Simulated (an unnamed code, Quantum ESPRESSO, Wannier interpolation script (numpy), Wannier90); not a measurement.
**LiAg: topological class of the filled bands**

Do the filled bands of LiAg carry a topological index?

Calculated with the unnamed code; PBE, plane waves, spinors with spin–orbit coupling.

### Step 1. Starting point

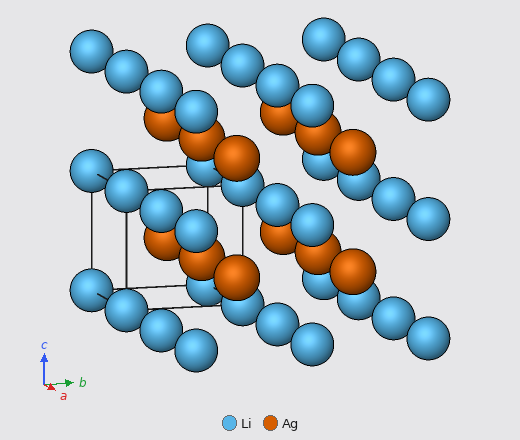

Start, viewed slightly off an axis; lithium blue, silver orange. 3×2×2 cells are drawn. Some periodic images of atoms are drawn too.

As a file:

```cif
data_structure
_symmetry_space_group_name_H-M 'Pm-3m'
_symmetry_Int_Tables_number 221
_cell_length_a 3.1680
_cell_length_b 3.1680
_cell_length_c 3.1680
_cell_angle_alpha 90.000
_cell_angle_beta 90.000
_cell_angle_gamma 90.000
_cell_volume 31.79
loop_
_atom_site_label
_atom_site_type_symbol
_atom_site_symmetry_multiplicity
_atom_site_Wyckoff_symbol
_atom_site_fract_x
_atom_site_fract_y
_atom_site_fract_z
_atom_site_occupancy
Li1 Li 1 a 0.00000 0.00000 0.00000 1
Ag1 Ag 1 b 0.50000 0.50000 0.50000 1
```

The cell is taken from the Crystallography Open Database. 

### Step 2. Self-consistent run, the unnamed code

Spin–orbit coupling can change the order of the bands, so the run uses two-component states.

input.yaml reads:

```yaml
crystal:
  lattice:
    - [3.168, 0.0, 0.0]
    - [0.0, 3.168, 0.0]
    - [0.0, 0.0, 3.168]
  atoms:
    - { symbol: Li, position: [0.0, 0.0, 0.0] }
    - { symbol: Ag, position: [0.5, 0.5, 0.5] }
kpoints:
  mp_grid: { grid: [7, 7, 7] }
  band_path:
    path:
      - [0.0, 0.0, 0.0]
      - [0.0, 0.5, 0.0]
      - [0.5, 0.5, 0.0]
      - [0.0, 0.0, 0.0]
      - [0.5, 0.5, 0.5]
      - [0.0, 0.5, 0.0]
    npoints: 15
scf:
  occupations: { method: fermi_dirac, width: 0.05 }
  n_extra_bands: 16
  max_iter: 120
hamiltonian:
  xc: pbe
  pseudopotentials: { kind: nc_fr }
magnetization:
  noncollinear: true
  spin_orbit: true
basis:
  ecutwfc: 890.0
output:
  write_bands: true
  eigenvalues: true
checkpoint:
  write: ck
```

Started as:

```bash
> dft run input.yaml --threads 2 --pin off --max-ram 6144MiB --backend cpu --events-out ev --progress --plain --runs-dir out
```

Numbers of over 12 decimals in the logs are rounded to 6 here.

The log of the run:

```text
Warning: basis.ecutwfc = 890 eV is below the records' recommended 1115.666836 eV, and the density's cutoff is lower with it unless basis.ecutrho_ratio is high enough to keep the records' density cutoff: compare with a run at a higher cutoff
scf.n_extra_bands = 16 over 22 filled bands (N_el = 22.0): the run solves 38 bands
Engine: dft, aarch64-unknown-linux-gnu
Pseudopotentials: kind: nc_fr
[...]
k-point 0: bands = [... 18 lower, 6.2564, 6.2564, 6.5644, 6.5644, 16.8948, 16.8948, 17.1826, 17.1826, ... 12 higher]
  k-point 1: bands = [... 18 lower, 6.2206, 6.2206, 6.5053, 6.5053, 15.3226, 15.3226, 17.4499, 17.4499, ... 12 higher]
  k-point 2: bands = [... 18 lower, 6.1396, 6.1396, 6.4495, 6.4495, 12.5530, 12.5530, 18.7152, 18.7152, ... 12 higher]
  k-point 19: bands = [... 18 lower, 6.7360, 6.7360, 12.4958, 12.4958, 14.2286, 14.2286, 14.4371, 14.4371, ... 12 higher]
[key lines of the parts left out:]
SCF converged after 8 iterations
Magnetization: |M| = 0.0000 μB,  M = (+0.0000, +0.0000, +0.0000) μB
Free energy (F): -4414.251637 eV
Fermi energy:    10.339358 eV
```

Wall time 30 s (2 threads of Arm Neoverse N1, shared host); peak memory 0.47 GiB.

This step gave:

```yaml
fermi_energy: 10.34 eV
```

The run, held to time reversal, converged; its Fermi energy lies at 10.34 eV on this program's zero.

The cutoff lies under the one recommended for these potentials, to save time; total energies need not be converged at it.

### Step 3. Topological invariants

The run restarts from the converged density, follows the filled states over planes of the zone, and reads parities where the symmetry of the state allows it.

input.yaml, the sections that differ from step 2:

```yaml
kpoints:
  mp_grid: { grid: [7, 7, 7] }
checkpoint:
  read: ck
output:
  topological_invariants: true
# crystal, scf, hamiltonian, magnetization, basis: as in step 2
```

The log of the run:

```text
[...]
Crystal: 2 atoms, lattice volume = 31.795 Å³
Basis set: ecut = 890 eV, 1935 PW (Γ)
Bands: 38, of which v1, the nominal top of the filled ones, is band 22 counted from 1 (21 counted from 0)
Symmetry: 48 space group operations + 48 with time reversal
[...]
k-points: 20 of 343
[...]
Z2 = 0;(111)
  bands 22 and 23 are separated throughout the zone, as estimated from the states at the SCF's k-points
  smallest direct gap kept (no minimum is searched for): 0.1971 eV, known to 1.1e-3 eV, at k = (0.0052, 0.5000, 0.5000) in reciprocal vectors
  plane       ν
  k1 = 0      1
  k1 = 1/2    1
  k2 = 0      1
  k2 = 1/2    1
  k3 = 0      1
  k3 = 1/2    1
[key lines of the parts left out:]
Converged-ψ floor refinement (derivative, response, wavefunction or occupation consumer): ⟨swp⟩=7.5  Hψ=3992  notcnv=0
SCF converged after 2 iterations
Magnetization: |M| = 0.0000 μB,  M = (+0.0000, +0.0000, +0.0000) μB
Free energy (F): -4414.251637 eV
Fermi energy:    10.339344 eV
```

Wall time 56 s (2 threads); peak memory 0.63 GiB.

Planes of the zone:

```csv
normal,place,result
b1,centre,ν = 1
b1,face,ν = 1
b2,centre,ν = 1
b2,face,ν = 1
b3,centre,ν = 1
b3,face,ν = 1
```

Odd-parity filled bands at the time-reversal-invariant points:

```csv
k,odd bands
"(0.0, 0.0, 0.0)",6
"(0.0, 0.0, 0.5)",14
"(0.0, 0.5, 0.0)",14
"(0.0, 0.5, 0.5)",8
"(0.5, 0.0, 0.0)",14
"(0.5, 0.0, 0.5)",8
"(0.5, 0.5, 0.0)",8
"(0.5, 0.5, 0.5)",12
```

A weak index means surface states on some faces alone. But these bands overlap the next ones in energy by 2.56 eV, so the system conducts: the index belongs to the lowest 22 bands, and no quantised response follows.

### Step 4. Results

| Quantity | Value |
| --- | --- |
| direct gap above the lowest 22 bands | open |
| Z₂ indices | 0;(111) |

What this shows: A weak index means surface states on some faces alone. But these bands overlap the next ones in energy by 2.56 eV, so the system conducts: the index belongs to the lowest 22 bands, and no quantised response follows. Semilocal functionals can invert narrow gaps falsely.

[Logs and program files are shortened in this print: banners, set-up blocks, solver, clock and traceback lines can be left out without a mark of their own.]

[Logs are printed without paths, hosts, clocks, repeated set-up lines and the standing remarks that a program may print on its own settings, such as how far it seeks lower states.]

[Hosts, paths, dates, database ids (printed as entryN), source tags and the programs' standing remarks are cut or masked in the printed files.]

[Where a cell is said to come from a database of computed structures, the database is the Materials Project.]

[Lattice constants of own cells that a recipe calls measured were typed without a cited source.]

[This study's Quantum ESPRESSO runs used version 7.5.]
